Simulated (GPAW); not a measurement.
# The N K edge of Nb₂N beside the emission into the same level

Nb₂N (space group P3̄m1, No. 164), a = 3.157 Å and c = 4.857 Å. The absorbing N atom has six Nb at 2.18 Å as nearest neighbours. The N K edge was computed with LDA in GPAW, from dipole transitions into the empty bands. The core level stays filled, so the final states are those of the ground state. Each line is drawn as a Gaussian of 0.9 eV full width that widens to 3.5 eV at 25 eV.

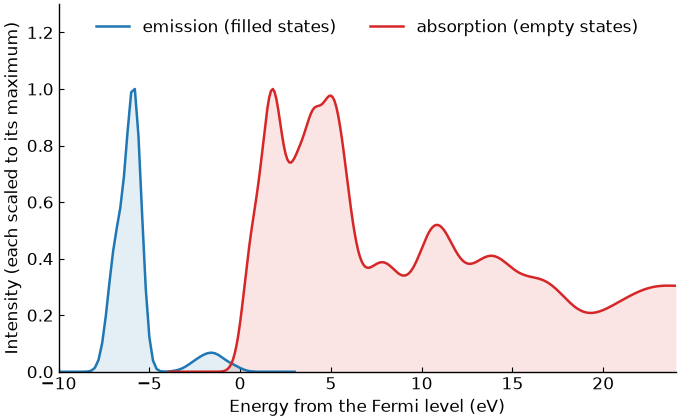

The emission is strongest 5.9 eV below the Fermi level, the absorption 1.8 eV above it. There is no gap on the mesh used, so the filled and empty parts meet. Both parts show the p character at the N atom: emission that of the filled bands, absorption that of the empty ones. Such bands belong to the neighbours as well. The missing core hole would change the absorption, in the first few eV most of all. The structure is taken as given: this run doesn't tell whether it is the form that the compound takes at room conditions.

Measured cost of the runs behind these results (GPAW, LDA, Nb2N, 3 atoms, cutoff 500 eV), all on 4 MPI ranks of Intel Xeon 6975P-C (Granite Rapids), shared host:

| run | k-mesh | spectrum's k-mesh | empty bands | wall time |
| --- | --- | --- | --- | --- |
| SCF | 9×9×5 | – | – | 8.8 s |
| core-level spectrum | 12×12×7 | 10×10×6 | 38 | 61 s |
